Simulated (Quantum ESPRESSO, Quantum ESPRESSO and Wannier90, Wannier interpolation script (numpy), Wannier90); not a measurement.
# FePt: cost and accuracy of the Hall conductivities

Cheaper and tighter settings are run for FePt. Which results move, and what do they cost?

Program: Quantum ESPRESSO and Wannier90. Level of theory: PBE, plane waves, spinors with spin–orbit coupling; Wannier interpolation. Results are calculated unless marked as measured.

**What experiment says.** Anomalous Hall conductivity: 1267 S/cm in size; the part that does not scale with the conductivity (intrinsic and side jump) in epitaxial L1₀ films, from K. M. Seemann et al., arXiv:0811.1258 (2008).

### Step 1. Starting point

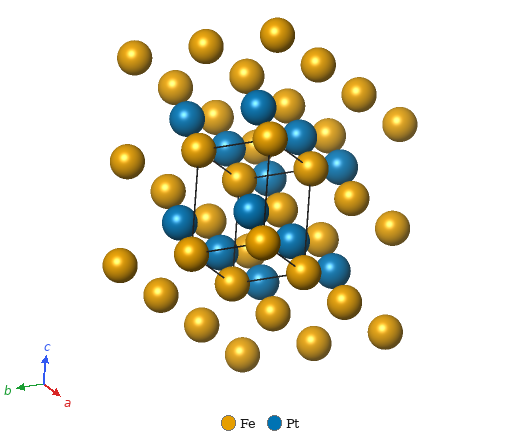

The starting structure, seen from a free direction (iron orange, platinum blue). 3×2×2 cells are drawn. Some periodic images of atoms are drawn too.

The cell is taken from the Crystallography Open Database. 

### Step 2. Self-consistent run, Quantum ESPRESSO

Without spin–orbit coupling the anomalous Hall conductivity of a collinear magnet vanishes, so the run uses two-component states. It also sets the energy scale for the windows of the Wannier step. With the coupling on, the direction of the moments lowers the symmetry and decides which components may be finite.

Starting order: parallel moments, majority spin along (0.00, 0.00, 1.00).

The input, scf.in:

```
&control
  calculation = 'scf', prefix = 'w', outdir = './tmp', pseudo_dir = './pseudo'
/
&system
  ibrav = 0, nat = 2, ntyp = 2
  ecutwfc = 68
  occupations = 'smearing', smearing = 'fd', degauss = 0.003675
  nbnd = 55
  noncolin = .true., lspinorb = .true.
  starting_magnetization(1) = 0.262, angle1(1) = 0.0000, angle2(1) = 0.0000
/
&electrons
  conv_thr = 1e-09, mixing_beta = 0.4, mixing_mode = 'plain', electron_maxstep = 100
/
CELL_PARAMETERS angstrom
 2.72350000 0.00000000 0.00000000
 0.00000000 2.72350000 0.00000000
 0.00000000 0.00000000 3.72000000
ATOMIC_SPECIES
 Fe 1.0 Fe.upf
 Pt 1.0 Pt.upf
ATOMIC_POSITIONS crystal
 Fe 0.00000000 0.00000000 0.00000000
 Pt 0.50000000 0.50000000 0.50000000
K_POINTS automatic
 6 6 5 0 0 0
```

Started as:

```bash
$ OMP_NUM_THREADS=1 mpirun -n 4 pw.x -nk 4 -in scf.in > scf.out
```

The program printed:

```text
[excerpt: banner, timings and solver notes left out]
Program PWSCF v.7.5 starts
     bravais-lattice index     =            0
     lattice parameter (alat)  =       5.1467  a.u.
     unit-cell volume          =     186.2063 (a.u.)^3
     number of atoms/cell      =            2
     number of atomic types    =            2
     number of electrons       =        34.00
     number of Kohn-Sham states=           55
[...]
Called by *egterg:
     Called by h_psi:
                                        0.00s GPU  (     414 calls)
     General routines
     Parallel routines
=------------------------------------------------------------------------------=
   JOB DONE.
=------------------------------------------------------------------------------=
=------------------------------------------------------------------------------=
   JOB DONE.
=------------------------------------------------------------------------------=
[key lines of the parts left out:]
total magnetization       =     0.00    -0.00     3.37 Bohr mag/cell
!    total energy              =    -512.27789923 Ry
the Fermi energy is    20.7868 ev
convergence has been achieved in  13 iterations
```

It took 40 s on 4 MPI ranks of Intel Xeon at 2.70GHz, shared host; 2.6 min of CPU time.

Read from the output:

```
Fermi energy           : 20.79 eV
magnetization          : 0, 0, 3.37 μB
absolute magnetization : 3.55 μB
```

The run ends ferromagnetic, in the typed pattern.

### Step 3. States on the Wannier mesh

This interface needs every point of a uniform mesh, without symmetry, and many empty states for the outer window.

The input, nscf.in:

```
&control
  calculation = 'nscf', prefix = 'w', outdir = './tmp', pseudo_dir = './pseudo', verbosity = 'low'
/
&system
  ibrav = 0, nat = 2, ntyp = 2
  ecutwfc = 68
  occupations = 'smearing', smearing = 'fd', degauss = 0.003675
  nbnd = 90
  noncolin = .true., lspinorb = .true.
  starting_magnetization(1) = 0.262, angle1(1) = 0.0000, angle2(1) = 0.0000
  nosym = .true., noinv = .true.
/
&electrons
  conv_thr = 1e-09, mixing_beta = 0.4, mixing_mode = 'plain', electron_maxstep = 100, diago_full_acc = .true.
/
CELL_PARAMETERS angstrom
 2.72350000 0.00000000 0.00000000
 0.00000000 2.72350000 0.00000000
 0.00000000 0.00000000 3.72000000
ATOMIC_SPECIES
 Fe 1.0 Fe.upf
 Pt 1.0 Pt.upf
ATOMIC_POSITIONS crystal
 Fe 0.00000000 0.00000000 0.00000000
 Pt 0.50000000 0.50000000 0.50000000
K_POINTS crystal
48
 0.0000000000 0.0000000000 0.0000000000 0.02083333
 0.0000000000 0.0000000000 0.3333333333 0.02083333
 0.0000000000 0.0000000000 0.6666666667 0.02083333
 ... (the rest of the uniform mesh)
```

Started as:

```bash
$ OMP_NUM_THREADS=1 mpirun -n 4 pw.x -nk 4 -in nscf.in > nscf.out
```

The program printed:

```text
[excerpt: banner, timings and solver notes left out]
[banner, memory and clock lines left out]
     bravais-lattice index     =            0
     lattice parameter (alat)  =       5.1467  a.u.
     unit-cell volume          =     186.2063 (a.u.)^3
     number of atoms/cell      =            2
     number of atomic types    =            2
     number of electrons       =        34.00
     number of Kohn-Sham states=           90
     kinetic-energy cutoff     =      68.0000  Ry
     charge density cutoff     =     272.0000  Ry
[...]
45.2172  45.5851  45.8760  46.0191  49.0567  49.0678  49.3904  49.7465
    51.7901  51.9777  53.1977  53.5872  54.2167  54.5335  55.3378  55.5014
    56.1729  56.6441  58.6650  58.9226  59.2687  59.4666  61.9595  62.0273
    62.3171  62.3983  64.4311  64.6403  64.6809  65.2232  65.7118  66.0571
    68.0141  68.4309
     the Fermi energy is    20.9363 ev
     (compare with:    20.7868 eV, computed in scf)
     XML data file, pseudopotentials, collected wavefunctions
                                        0.00s GPU  (     409 calls)
                                        0.00s GPU  (     409 calls)
```

Run time: 65 s. Hardware: 4 MPI ranks; 4.3 min of CPU time.

### Step 4. Overlaps, projections and spin matrices

Overlaps between neighbouring points give spreads and the position operator; the spin matrices serve the spin current.

The input, pw2wan.in:

```
&inputpp
  outdir = './tmp', prefix = 'w', seedname = 'w'
  write_mmn = .true., write_amn = .true., write_spn = .true., spn_formatted = .true.
/
```

Started as:

```bash
$ OMP_NUM_THREADS=1 mpirun -n 4 pw2wannier90.x -in pw2wan.in > pw2wannier90.out
```

The program printed:

```text
[excerpt: banner, timings and solver notes left out]
[banner, memory and clock lines left out]
     Reading nscf_save data
     ./tmp/w.save/
     IMPORTANT: XC functional enforced from input :
     Exchange-correlation= PBE
                           (   1   4   3   4   0   0   0)
     Any further DFT definition will be discarded
     Please, verify this is what you really want
     Reading collected, re-writing distributed wavefunctions
      Spin CASE ( non-collinear )
  Wannier mode is: standalone
  -----------------
  *** Reading nnkp
  -----------------
[...]
0.000000    0.000000    0.000000  1  1  1    1.000000
[... cut ...]
  *** Compute  A projections
  Number of local k points =       48
  AMN calculated
  ---------------
  *** Compute  M
  ---------------
  Number of local k points =       48
  MMN calculated
  ------------------
  *** Compute  Spin
  ------------------
  Number of local k points =       48
  SPIN calculated
  *** Orbital terms are not computed
  *** SHC terms are not computed
  ----------------
  *** Write bands
  ----------------
  *** Plot info is not printed
  *** Parity info is not printed
  ------------
  *** Stop pp
  ------------
     Internal routines:
     Internal routines:
```

Wall time 15 s (4 MPI ranks).

### Step 5. Subspace and localisation

Wannier90 first disentangles the subspace, then fixes the gauge.

The input, w.win:

```
num_wann = 36
num_bands = 74
exclude_bands = 1-16
dis_win_max = 65.86
dis_froz_max = 22.79
dis_num_iter = 200
dis_conv_tol = 1e-7
dis_mix_ratio = 0.8
num_iter = 200
conv_tol = 1e-6
conv_window = 4
num_print_cycles = 50
guiding_centres = true
spinors = true
spn_formatted = true
write_u_matrices = true
begin projections
f=0.000000,0.000000,0.000000:s;p;d
f=0.500000,0.500000,0.500000:s;p;d
end projections
begin unit_cell_cart
ang
 2.72350000 0.00000000 0.00000000
 0.00000000 2.72350000 0.00000000
 0.00000000 0.00000000 3.72000000
end unit_cell_cart
begin atoms_frac
Fe 0.00000000 0.00000000 0.00000000
Pt 0.50000000 0.50000000 0.50000000
end atoms_frac
mp_grid = 4 4 3
begin kpoints
 0.0000000000 0.0000000000 0.0000000000
 0.0000000000 0.0000000000 0.3333333333
 0.0000000000 0.0000000000 0.6666666667
 ... (the rest of the uniform mesh)
end kpoints
```

Started as:

```bash
$ OMP_NUM_THREADS=1 mpirun -n 4 wannier90.x w > wannier90.out
```

The program printed:

```text
[excerpt: banners, tables of k-points and intermediate centres left out]
                                    SYSTEM
                                    ------
                              Lattice Vectors (Ang)
                    a_1     2.723500   0.000000   0.000000
                    a_2     0.000000   2.723500   0.000000
                    a_3     0.000000   0.000000   3.720000
                   Unit Cell Volume:      27.59292  (Ang^3)
                        Reciprocal-Space Vectors (Ang^-1)
                    b_1     2.307026   0.000000   0.000000
[...]
 All done: wannier90 exiting
```

This step gave:

| Quantity | Value |
| --- | --- |
| gauge-invariant spread | 23.01 Å² |
| diagonal spread | 0.004217 Å² |
| off-diagonal spread | 5.732 Å² |
| total spread | 28.75 Å² |

Interpolated by postw90 (geninterp) along a path through the zone, the model misses the run's bands near the Fermi energy by 28 meV r.m.s. (243 meV at most).

### Step 6. Interpolation on dense meshes

The Berry curvature peaks sharply where spin–orbit coupling splits states near the Fermi energy, so the sum is repeated on finer meshes, and a temperature smooths the occupation step.

A script takes Wannier90's subspace and gauge as they are, with no iterations of its own, and reads the exact spin matrices. Pairs of states closer than 0.02 eV are damped in the spin and orbital sums (the key broadening serves the optics alone). Meshes are rounded to multiples of the Wannier mesh, and the results are averaged over the point group, which imposes its zeros and equalities. The key l_leaves_out drops the listed p shells from the orbital operator. Vectors are given as (σ_yz, σ_zx, σ_xy). The axis is that of the majority spin, which the programs print as a positive magnetization (up less down electrons); the magnetic moment of electrons points against their spin, so papers that count along it give the other sign.

The input, berry.in:

```
seed = w
model = wannier90
reduce_mesh = true
fermi_energy = 20.78677
temperature = 300
threads = 4
electrons = 18
moments = 0.000 -0.000 3.046  -0.000 -0.000 0.394
meshes = 28 28 21  60 60 45  92 92 69
outer_window = 10.86 65.86
frozen_window = 10.86 22.79
l_leaves_out = 2 5  # p shells of the metals
broadening = 0.2
plane = -0.5 -0.0 -0.5  1 0 0  0 0 1
plane_points = 61
node_window = 0.2
node_mesh = 14
```

Started as:

```bash
$ python berry.py berry.in
```

The program printed:

```text
Wannier interpolation of Berry-phase quantities

 bands 74, functions 36, k-points 48 (4 4 3), neighbours 6
 states in the outer window: 68 to 73; frozen: 20 to 24
 subspace: Omega_I = 23.0103 A^2 [...]; least singular value of the projections 1.56e-01; [...]; share on the trial orbitals 0.9891
 total spread 28.7461 A^2
   n      centre (A)                     spread (A^2)
   1   -0.5907   -0.0088   -0.0013     0.7974
   2    0.6150   -0.0324   -0.0001     0.8142
   3    0.0013    0.0006   -0.5627     0.8179
   4    0.0000   -0.0002    0.6279     0.8522
   5    0.5908    0.0095    0.0014     0.7980
   6   -0.6148    0.0324    0.0001     0.8144
[...]
sums are averaged over 16 operations of the point group (8 with time reversal)
 Fermi level of the model for 18 electrons at 300 K: 20.7823 eV (-5 meV from the typed one)
 model ready after 10 s

 anomalous Hall conductivity at the Fermi level (S/cm)
   mesh            T = 0: yz          zx          xy    |  T: yz          zx          xy       seconds   points summed
   28   28   21          0.0         0.0      -886.3  |         0.0         0.0      -792.2      19.8     16464
   60   60   45          0.0         0.0      -747.0  |         0.0         0.0      -749.1      18.1     13824
   92   92   69          0.0         0.0      -838.2  |         0.0         0.0      -784.7      51.5     44928
 mesh 28 28 21: spin Hall z:xy x:yz y:zx     286.9     831.4     284.6; orbital    1810.4    1195.2    1277.5; Nernst   0.000   0.000  -0.002
 mesh 60 60 45: spin Hall z:xy x:yz y:zx     311.2     927.8     279.5; orbital    1790.7    1214.9    1294.6; Nernst   0.000   0.000  -0.556
 mesh 92 92 69: spin Hall z:xy x:yz y:zx     313.0     898.4     261.4; orbital    1793.8    1207.0    1291.9; Nernst   0.000   0.000  -0.667
 largest part removed by the averaging on the shifted mesh 28 28 21 (noise of model and mesh): ahc 50, shc 184, ohc 40

 at the Fermi level, T = 300 K: states below 18.000, density of states 1.262 /eV a cell
 anomalous Nernst conductivity yz zx xy (A/(m K)):     0.000     0.000    -0.667
 plasma energies xx yy zz (eV):    6.528    6.528    5.728
 spin moment of the model (muB):    0.000    0.000    3.331
 orbital moment about the atoms (muB):   0.0000   0.0000   0.1414
 spin Hall conductivity ((hbar/e) S/cm); rows current, columns field
   x         0.0        0.0        0.0
             0.0        0.0      898.4
             0.0     -261.4        0.0
   y         0.0        0.0     -898.4
             0.0        0.0        0.0
           261.4        0.0        0.0
   z         0.0      313.0        0.0
          -313.0        0.0        0.0
             0.0        0.0        0.0
 orbital (atom-centred) Hall conductivity ((hbar/e) S/cm); rows current, columns field
   x         0.0        0.0        0.0
             0.0        0.0     1207.0
             0.0    -1291.9        0.0
   y         0.0        0.0    -1207.0
             0.0        0.0        0.0
          1291.9        0.0        0.0
   z         0.0     1793.8        0.0
         -1793.8        0.0        0.0
             0.0        0.0        0.0
[...]
curvature map on 61 x 61 points: largest |Omega| x y z (A^2)       29.7        0.6       98.8

 touching points of neighbouring bands within 0.2 eV: 5 found (3 s; the search isn't exhaustive)
    k (fractional)              lower band  E-EF (eV)  Chern number
   0.3842   0.1587   0.3404       18      -0.044 line or unresolved
   0.0000   0.0000   0.2092       19       0.139       -1
  -0.1854  -0.3707  -0.3471       18       0.114 line or unresolved
  -0.1639   0.3807   0.3402       18      -0.018 line or unresolved
   0.3795  -0.1614   0.3472       18      -0.005 line or unresolved

 done after 109 s
```

It took 1.8 min on 4 threads; peak memory 0.31 GiB.

The model follows the run's bands within 1.5 eV of the Fermi energy to 28 meV r.m.s. and 243 meV at worst, inside the 50 and 400 meV that were set as limits.

On the meshes from coarse to fine the Hall conductivity along the spin axis at 300 K reads -792, -749 and -785 S/cm. The last step changes it by about 5 %.

On the meshes from coarse to fine the spin Hall component z:xy at 300 K reads 287, 311 and 313 (hbar/e) S/cm. The last step changes it by under 1 %, so at the Fermi energy the sum has settled for this model.

T = 300 K, mesh [92, 92, 69]. The anomalous Hall conductivity, xy by shift of the Fermi energy, zero at the neutral filling:

```csv
shift of the Fermi energy (eV),"anomalous Hall conductivity, xy (S/cm)"
-1.4,-1443
-1.2,-1346
-1.0,-1993
-0.8,-2060
-0.6,-1942
-0.4,-1212
-0.2,-939
0.0,-785
0.2,-675
0.4,-452
0.6,19.2
0.8,-44.3
1.0,109
1.2,1302
1.4,952
```

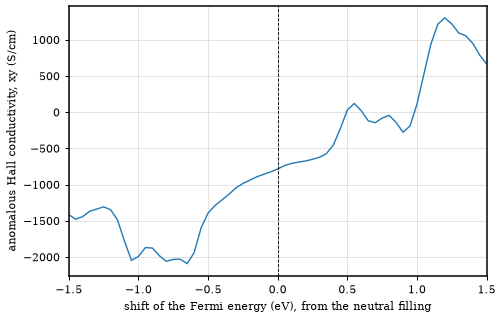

Anomalous Hall conductivity, xy against shift of the Fermi energy.

T = 300 K, mesh [92, 92, 69]. The spin Hall conductivity, z:xy by shift of the Fermi energy, zero at the neutral filling:

```csv
shift of the Fermi energy (eV),"spin Hall conductivity, z:xy ((hbar/e) S/cm)"
-1.50,485
-1.25,682
-1.00,597
-0.75,727
-0.50,775
-0.25,401
0.00,313
0.25,304
0.50,398
0.75,452
1.00,572
1.25,608
1.50,585
```

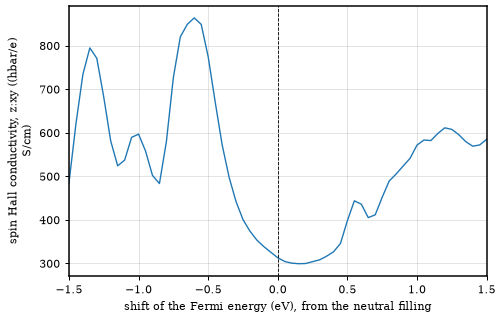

Spin Hall conductivity, z:xy, plotted against shift of the Fermi energy.

### Step 7. Self-consistent run, Quantum ESPRESSO

The chain is run anew with the cutoff, the self-consistent mesh, the Wannier mesh and the top of the frozen window raised together, so their effects aren't told apart.

Starting order: parallel moments, majority spin along (0.00, 0.00, 1.00).

scf.in: that of step 2 with these lines changed.

```diff
@@ -5,3 +5,3 @@
   ibrav = 0, nat = 2, ntyp = 2
-  ecutwfc = 68
+  ecutwfc = 77
   occupations = 'smearing', smearing = 'fd', degauss = 0.003675
@@ -25,2 +25,2 @@
 K_POINTS automatic
- 6 6 5 0 0 0
+ 8 8 6 0 0 0
```

Started as:

```bash
$ OMP_NUM_THREADS=1 mpirun -n 4 pw.x -nk 4 -in scf.in > scf.out
```

The program printed:

```text
[excerpt: banner, timings and solver notes left out]
[banner, memory and clock lines left out]
     bravais-lattice index     =            0
     lattice parameter (alat)  =       5.1467  a.u.
     unit-cell volume          =     186.2063 (a.u.)^3
     number of atoms/cell      =            2
     number of atomic types    =            2
     number of electrons       =        34.00
[...]
xc contribution           =     -83.31219120 Ry
     ewald contribution        =    -368.97601571 Ry
     total magnetization       =    -0.00    -0.00     3.36 Bohr mag/cell
     absolute magnetization    =     3.54 Bohr mag/cell
     convergence has been achieved in  12 iterations
     XML data file, charge density, pseudopotentials, collected wavefunctions
                                        0.00s GPU  (     675 calls)
                                        0.00s GPU  (     675 calls)
[key lines of the parts left out:]
!    total energy              =    -512.30973995 Ry
the Fermi energy is    20.6895 ev
```

The job ended after 70 s (4 MPI ranks; 4.6 min of CPU time).

Numbers from this step:

```yaml
fermi_energy: 20.69 eV
magnetization: 0, 0, 3.36 μB
absolute_magnetization: 3.54 μB
```

The run ends ferromagnetic, in the typed pattern.

Against the run before, the free energy moves by -217 meV an atom.

### Step 8. Subspace and localisation

Wannier90 is run for this member, with up to 200 localisation steps.

w.win: that of step 5 with these lines changed.

```diff
@@ -3,4 +3,4 @@
 exclude_bands = 1-16
-dis_win_max = 65.86
-dis_froz_max = 22.79
+dis_win_max = 65.37
+dis_froz_max = 23.69
 dis_num_iter = 200
@@ -30,7 +30,7 @@
 end atoms_frac
-mp_grid = 4 4 3
+mp_grid = 5 5 4
 begin kpoints
  0.0000000000 0.0000000000 0.0000000000
- 0.0000000000 0.0000000000 0.3333333333
- 0.0000000000 0.0000000000 0.6666666667
+ 0.0000000000 0.0000000000 0.2500000000
+ 0.0000000000 0.0000000000 0.5000000000
  ... (the rest of the uniform mesh)
```

Started as:

```bash
$ OMP_NUM_THREADS=1 mpirun -n 4 wannier90.x w > wannier90.out
```

The program printed:

```text
[excerpt: banners, tables of k-points and intermediate centres left out]
                                    SYSTEM
                                    ------
                              Lattice Vectors (Ang)
                    a_1     2.723500   0.000000   0.000000
                    a_2     0.000000   2.723500   0.000000
                    a_3     0.000000   0.000000   3.720000
                   Unit Cell Volume:      27.59292  (Ang^3)
                        Reciprocal-Space Vectors (Ang^-1)
                    b_1     2.307026   0.000000   0.000000
[...]
 All done: wannier90 exiting
```

Numbers from this step:

```yaml
gauge_invariant_spread: 24.16 Å²
diagonal_spread: 0.005687 Å²
off_diagonal_spread: 6.083 Å²
total_spread: 30.25 Å²
```

Interpolated by postw90 (geninterp) along a path through the zone, the model misses the run's bands near the Fermi energy by 16 meV r.m.s. (121 meV at most).

(Continued in part 2 of 2.)

[Logs and program files are shortened in this print: banners, set-up blocks, solver, clock and traceback lines can be left out without a mark of their own.]

[Logs are printed without paths, hosts, clocks, repeated set-up lines and the standing remarks that a program may print on its own settings, such as how far it seeks lower states.]

[Hosts, paths, dates, database ids (printed as entryN), source tags and the programs' standing remarks are cut or masked in the printed files.]

[Where a cell is said to come from a database of computed structures, the database is the Materials Project.]

[Lattice constants of own cells that a recipe calls measured were typed without a cited source.]
